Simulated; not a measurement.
**SiAsH3 (quintet): correlated methods under varied settings**

Aim: run SiAsH3 (quintet) at one geometry under a spread of methods and options, and see what each costs and gives.

Computed with an electronic-structure code, Gaussian basis. Level: the settings change from run to run.

27 further runs of the same task are left out: 12 that didn't finish, 15 set aside as unsound or not needed.

**1. The system**

The geometry is a PBE0/def2-TZVP stationary point (not a proven minimum) of the parent state, kept for this charge and spin. No spin-orbit coupling is included. The filled d shell of As may be among the frozen orbitals whatever the setting's name suggests; the logs give the count.

5 atoms, charge 0, spin multiplicity 5.

Atoms are counted from 1 here; the program's logs count them from 0.

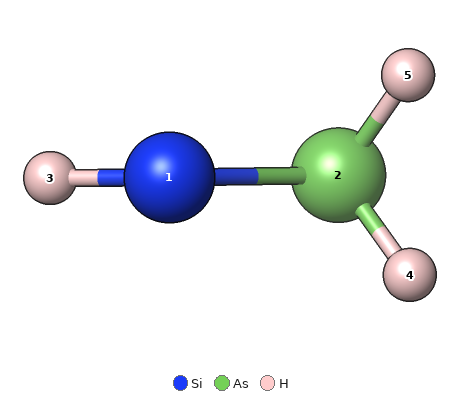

The structure; silicon blue, arsenic green, hydrogen pink; atoms are numbered from 1 in the order of the file.

**2. HF/6-31G**

Contents of in.yaml:

```yaml
crystal:
  periodic: [false, false, false]
  atoms:
    - {symbol: Si, position_ang: [0.000000, 0.139300, 1.693106]}
    - {symbol: As, position_ang: [0.000000, -0.062043, -0.642439]}
    - {symbol: H, position_ang: [0.000000, -1.165176, 2.425283]}
    - {symbol: H, position_ang: [1.102624, 0.947723, -0.924517]}
    - {symbol: H, position_ang: [-1.102625, 0.947723, -0.924517]}
basis:
  gaussian: {orbitals: 6-31G}
magnetization: {spin_polarized: false, initial_magnetization: 4}
hamiltonian: {xc: hf}
scf: {lower_state_search: off}
output: {forces: true, orbitals: {seedname: orbitals}}
```

On the command line:

```console
$ dft run in.yaml --threads 1 --pin off --events-out ev --progress --plain --max-ram 2393MiB
```

The log of the run:

```text
Functional definition: HF
  name "HF"
  cite "Fock, Z. Phys. 61, 126 (1930) doi:10.1007/BF01340294"
  parent pbe
  exchange = exact_x
  correlation = 0
these checks for a lower state are left out or cut short: stability, starts, cluster_reference, orbital_swaps, neighbouring_geometries, increment
486 factors; integrals over basis functions are off by at most 3.2e-4 eV
mean field evaluation 1: about -68685.1729 eV, gradient 1.1e1 eV
mean field evaluation 2: about -68685.3539 eV, gradient 1.1e1 eV
mean field evaluation 4: about -68686.6959 eV, gradient 2.1e0 eV
mean field evaluation 8: about -68686.7762 eV, gradient 3.6e-1 eV
mean field evaluation 16: about -68686.7832 eV, gradient 2.8e-6 eV
a density is far from that of the atoms, so the factors are made again for it
530 factors; integrals over basis functions are off by at most 1.6e-4 eV
mean field -68686.78388474 eV, -2524.1927501899 hartree, gradient 1.4e-6 eV, S^2 6.000000; 0 other end points of the search recorded, 0 dependent functions left out
the calculation of the forces begins
reference -68686.78388474 eV, -2524.1927501899 hartree; 27, 23 occupied and 21, 25 virtual orbitals, 530 factors
Total energy: -68686.78388474 eV, -2524.1927501899 hartree
Atom 0 at     0.000000     0.139300     1.693106 Å, force     0.000001    -0.483626     6.546131 eV/Å
Atom 1 at     0.000000    -0.062043    -0.642439 Å, force    -0.000001     1.499656    -5.904752 eV/Å
Atom 2 at     0.000000    -1.165176     2.425283 Å, force    -0.000000     0.318815     0.210772 eV/Å
Atom 3 at     1.102624     0.947723    -0.924517 Å, force    -0.037397    -0.667422    -0.426075 eV/Å
Atom 4 at    -1.102625     0.947723    -0.924517 Å, force     0.037396    -0.667423    -0.426075 eV/Å
Dipole moment:    -0.000000     0.027206    -0.562494 e Å
Checks for a lower state left out: stability, starts, cluster_reference, orbital_swaps, neighbouring_geometries, increment
```

Run time: 4.2 s. Hardware: 1 thread of Intel Xeon at 2.50GHz, shared host.

**3. HF/def2-mTZVP**

Edit in.yaml of step 2 so:

```diff
@@ -9,6 +9,6 @@
 basis:
-  gaussian: {orbitals: 6-31G}
+  gaussian: {orbitals: def2-mTZVP}
 magnetization: {spin_polarized: false, initial_magnetization: 4}
 hamiltonian: {xc: hf}
-scf: {lower_state_search: off}
-output: {forces: true, orbitals: {seedname: orbitals}}
+accuracy: high
+output: {orbitals: {seedname: orbitals}}
```

Launched as before.

The log of the run, shortened:

```text
Functional definition: HF
  name "HF"
  cite "Fock, Z. Phys. 61, 126 (1930) doi:10.1007/BF01340294"
  parent pbe
[...]
1184 factors; integrals over basis functions are off by at most 4.7e-9 eV
[...]
mean field -68697.60579751 eV, -2524.5904481489 hartree, gradient 2.4e-8 eV, S^2 6.000000; 2 other end points of the search recorded, 0 dependent functions left out
reference -68697.60579751 eV, -2524.5904481489 hartree; 27, 23 occupied and 40, 44 virtual orbitals, 1184 factors
Total energy: -68697.60579751 eV, -2524.5904481489 hartree
```

Wall time 19 s (1 thread of Intel Xeon at 2.50GHz, shared host).

**4. BCCD on UHF/6-31G**

Edit in.yaml of step 3 so:

```diff
@@ -9,6 +9,5 @@
 basis:
-  gaussian: {orbitals: def2-mTZVP}
-magnetization: {spin_polarized: false, initial_magnetization: 4}
-hamiltonian: {xc: hf}
-accuracy: high
-output: {orbitals: {seedname: orbitals}}
+  gaussian: {orbitals: 6-31G}
+magnetization: {spin_polarized: true, initial_magnetization: 4}
+correlation: {method: bccd, electrons: outside_noble_gas}
+scf: {omitted_lower_state_checks: [cluster_reference]}
```

The command is unchanged.

The log of the run, shortened:

```text
Functional definition: HF
  name "HF"
  cite "Fock, Z. Phys. 61, 126 (1930) doi:10.1007/BF01340294"
  parent pbe
[...]
486 factors; integrals over basis functions are off by at most 3.2e-4 eV
[...]
a density is far from that of the atoms, so the factors are made again for it
528 factors; integrals over basis functions are off by at most 1.6e-4 eV
[...]
mean field -68686.87228021 eV, -2524.1959986636 hartree, gradient 1.3e-6 eV, S^2 6.018310; 6 other end points of the search recorded, 0 dependent functions left out
19 core orbitals not correlated: weight in the atoms' cores, before any rotation towards them, 0.999 or more for the frozen orbitals, at most 0.000 for the correlated occupied ones
reference -68686.87228021 eV, -2524.1959986636 hartree; 8, 4 occupied and 21, 25 virtual orbitals, 528 factors
second order -2.10145666 eV of doubles, -0.00000000 eV of singles
cycle   1  -2.61570851 eV  change   -5.1e-1 eV  update   6.6e-2
[...]
cycle  15  -2.90843853 eV  change   -3.9e-6 eV  update   5.3e-6
Total energy: -68689.78071875 eV, -2524.3028818083 hartree
Checks for a lower state left out: cluster_reference
```

It took 14 s on 1 thread of Intel Xeon at 2.50GHz, shared host.

From the report: ⟨S²⟩ of the determinant 6.018 (pure quintet: 6.00); correlation -2.9084 eV; largest double amplitude 0.05.

**5. MP2 on UHF/6-31G***

Edit in.yaml of step 4 so:

```diff
@@ -9,5 +9,6 @@
 basis:
-  gaussian: {orbitals: 6-31G}
+  gaussian: {orbitals: "6-31G*"}
 magnetization: {spin_polarized: true, initial_magnetization: 4}
-correlation: {method: bccd, electrons: outside_noble_gas}
-scf: {omitted_lower_state_checks: [cluster_reference]}
+correlation: {method: mp2, electrons: valence}
+accuracy: high
+output: {forces: true}
```

Same command.

The log of the run, shortened:

```text
Functional definition: HF
  name "HF"
  cite "Fock, Z. Phys. 61, 126 (1930) doi:10.1007/BF01340294"
  parent pbe
[...]
1125 factors; integrals over basis functions are off by at most 4.2e-9 eV
[...]
mean field -68689.36001367 eV, -2524.2874211818 hartree, gradient 6.8e-8 eV, S^2 6.020681; 8 other end points of the search recorded, 0 dependent functions left out
14 core orbitals not correlated: weight in the atoms' cores, before any rotation towards them, 1.000 or more for the frozen orbitals, at most 0.000 for the correlated occupied ones
reference -68689.36001367 eV, -2524.2874211818 hartree; 13, 9 occupied and 33, 37 virtual orbitals, 1125 factors
second order -8.12439842 eV of doubles, -0.00000000 eV of singles
[...]
Total energy: -68697.48441209 eV, -2524.5859873170 hartree
Atom 0 at     0.000000     0.139300     1.693106 Å, force     0.000000    -0.562998     5.550161 eV/Å
Atom 1 at     0.000000    -0.062043    -0.642439 Å, force    -0.000000     1.151286    -4.835036 eV/Å
Atom 2 at     0.000000    -1.165176     2.425283 Å, force    -0.000000     0.348682     0.178110 eV/Å
Atom 3 at     1.102624     0.947723    -0.924517 Å, force     0.007576    -0.468484    -0.446618 eV/Å
Atom 4 at    -1.102625     0.947723    -0.924517 Å, force    -0.007576    -0.468484    -0.446618 eV/Å
Dipole moment:    -0.000000     0.012610    -0.505678 e Å
```

It took 24 s on 1 thread of Intel Xeon at 2.50GHz, shared host.

From the report: ⟨S²⟩ of the determinant 6.021 (pure quintet: 6.00).

**6. CCSD(T) on ROHF/cc-pVDZ**

Edit in.yaml of step 5 so:

```diff
@@ -9,6 +9,6 @@
 basis:
-  gaussian: {orbitals: "6-31G*"}
-magnetization: {spin_polarized: true, initial_magnetization: 4}
-correlation: {method: mp2, electrons: valence}
-accuracy: high
+  gaussian: {orbitals: cc-pVDZ}
+magnetization: {spin_polarized: false, initial_magnetization: 4}
+correlation: {method: ccsd_t, electrons: outside_noble_gas, diis_vectors: 4}
+scf: {lower_state_search: light}
 output: {forces: true}
```

Launched as before.

The log of the run, shortened:

```text
Functional definition: HF
  name "HF"
  cite "Fock, Z. Phys. 61, 126 (1930) doi:10.1007/BF01340294"
  parent pbe
[...]
643 factors; integrals over basis functions are off by at most 1.1e-3 eV
[...]
mean field -68696.93077308 eV, -2524.5656414585 hartree, gradient 3.0e-6 eV, S^2 6.000000; 12 other end points of the search recorded, 0 dependent functions left out
[...]
determinant -68696.93077308 eV, -2524.5656414585 hartree, with singles and doubles -68702.48621163 eV, -2524.7698000597 hartree
determinant -68696.83493346 eV, -2524.5621194174 hartree, with singles and doubles -68702.49171720 eV, -2524.7700023856 hartree
determinant -68694.47638306 eV, -2524.4754442889 hartree, with singles and doubles -68700.55721442 eV, -2524.6989107197 hartree
determinant -68693.93720490 eV, -2524.4556298570 hartree, with singles and doubles -68700.28825308 eV, -2524.6890265729 hartree
[...]
reference -68696.83493346 eV, -2524.5621194174 hartree; 8, 4 occupied and 33, 37 virtual orbitals, 643 factors
second order -4.50070957 eV of doubles, -0.07811580 eV of singles
cycle   1  -5.66710836 eV  change   -2.1e-6 eV  update   5.6e-6
[...]
cycle   8  -5.66710843 eV  change    2.1e-7 eV  update   2.6e-7
perturbative correction -0.16380182 eV, -0.0060196057 hartree
[...]
Total energy: -68702.66584370 eV, -2524.7764014167 hartree
Atom 0 at     0.000000     0.139300     1.693106 Å, force     0.000000    -0.407215     5.624441 eV/Å
Atom 1 at     0.000000    -0.062043    -0.642439 Å, force    -0.000000     0.958770    -5.299745 eV/Å
Atom 2 at     0.000000    -1.165176     2.425283 Å, force     0.000000     0.039759     0.694250 eV/Å
Atom 3 at     1.102624     0.947723    -0.924517 Å, force     0.094651    -0.295657    -0.509472 eV/Å
Atom 4 at    -1.102625     0.947723    -0.924517 Å, force    -0.094651    -0.295657    -0.509472 eV/Å
Dipole moment:    -0.000000    -0.027544    -0.514971 e Å
```

It took 85 s on 1 thread of Intel Xeon at 2.50GHz, shared host.

From the report: correlation -5.8309 eV; T1 0.041; largest double amplitude 0.04.

**7. CCSDT(Q) on UHF/6-31G**

Edit in.yaml of step 6 so:

```diff
@@ -9,6 +9,4 @@
 basis:
-  gaussian: {orbitals: cc-pVDZ}
-magnetization: {spin_polarized: false, initial_magnetization: 4}
-correlation: {method: ccsd_t, electrons: outside_noble_gas, diis_vectors: 4}
-scf: {lower_state_search: light}
-output: {forces: true}
+  gaussian: {orbitals: 6-31G}
+magnetization: {spin_polarized: true, initial_magnetization: 4}
+correlation: {method: ccsdt_q, electrons: outside_noble_gas, diis_vectors: 1}
```

Same command.

The log of the run, shortened:

```text
Functional definition: HF
  name "HF"
  cite "Fock, Z. Phys. 61, 126 (1930) doi:10.1007/BF01340294"
  parent pbe
[...]
879 factors; integrals over basis functions are off by at most 2.7e-7 eV
[...]
a density is far from that of the atoms, so the factors are made again for it
899 factors; integrals over basis functions are off by at most 6.2e-8 eV
[...]
mean field -68686.87240533 eV, -2524.1960032615 hartree, gradient 1.7e-6 eV, S^2 6.018309; 8 other end points of the search recorded, 0 dependent functions left out
determinant -68686.87240533 eV, -2524.1960032615 hartree, with singles and doubles -68689.75693543 eV, -2524.3020077874 hartree
determinant -68686.50244363 eV, -2524.1824074198 hartree, with singles and doubles -68689.31157122 eV, -2524.2856409546 hartree
determinant -68685.13064556 eV, -2524.1319947705 hartree, with singles and doubles -68688.24249509 eV, -2524.2463531317 hartree
determinant -68684.95187159 eV, -2524.1254249484 hartree, with singles and doubles -68688.11872436 eV, -2524.2418046413 hartree
determinant -68686.87240533 eV, -2524.1960032615 hartree, with singles and doubles -68689.78178053 eV, -2524.3029208283 hartree
determinant -68686.50244363 eV, -2524.1824074198 hartree, with singles and doubles -68689.33348804 eV, -2524.2864463829 hartree
19 core orbitals not correlated: weight in the atoms' cores, before any rotation towards them, 0.999 or more for the frozen orbitals, at most 0.000 for the correlated occupied ones
reference -68686.87240533 eV, -2524.1960032615 hartree; 8, 4 occupied and 21, 25 virtual orbitals, 899 factors
second order -2.10146334 eV of doubles, -0.00000000 eV of singles
cycle   1  -2.60662450 eV  change   -5.1e-1 eV  update   6.8e-2
[...]
cycle  49  -2.97286594 eV  change   -1.6e-7 eV  update   1.4e-6
perturbative correction -0.00203360 eV, -0.0000747335 hartree
Total energy: -68689.84730487 eV, -2524.3053288034 hartree
```

It took 91 s on 1 thread of Intel Xeon at 2.50GHz, shared host.

From the report: ⟨S²⟩ of the determinant 6.018 (pure quintet: 6.00); correlation -2.9749 eV; T1 0.024; largest double amplitude 0.05.

**8. The runs in one table**

Where basis and cores are those of an earlier UCCSDT(Q)/cc-pVDZ run (-68702.7223 eV), and the state is the same kind, the miss against it is given.

```csv
level,correlated,functions,energy (eV),from UCCSDT(Q) (meV),time
HF/6-31G,,48,-68686.7839,,4.2 s
HF/def2-mTZVP,,67,-68697.6058,,19 s
BCCD on UHF/6-31G,outside noble gas,48,-68689.7807,,14 s
MP2 on UHF/6-31G*,valence,60,-68697.4844,,24 s
CCSD(T) on ROHF/cc-pVDZ,outside noble gas,60,-68702.6658,56.4,85 s
CCSDT(Q) on UHF/6-31G,outside noble gas,48,-68689.8473,,91 s
```

**9. What came out**

```
quantity                        value
    runs                            6
quickest              HF/6-31G, 4.2 s
 slowest  CCSDT(Q) on UHF/6-31G, 91 s
```

**Reading.** Total energies in different bases, with other cores or another treatment of relativity can't be set against each other. CCSDT(Q) on UHF/6-31G took 22 times as long as HF/6-31G; the jobs differ in more than the method.
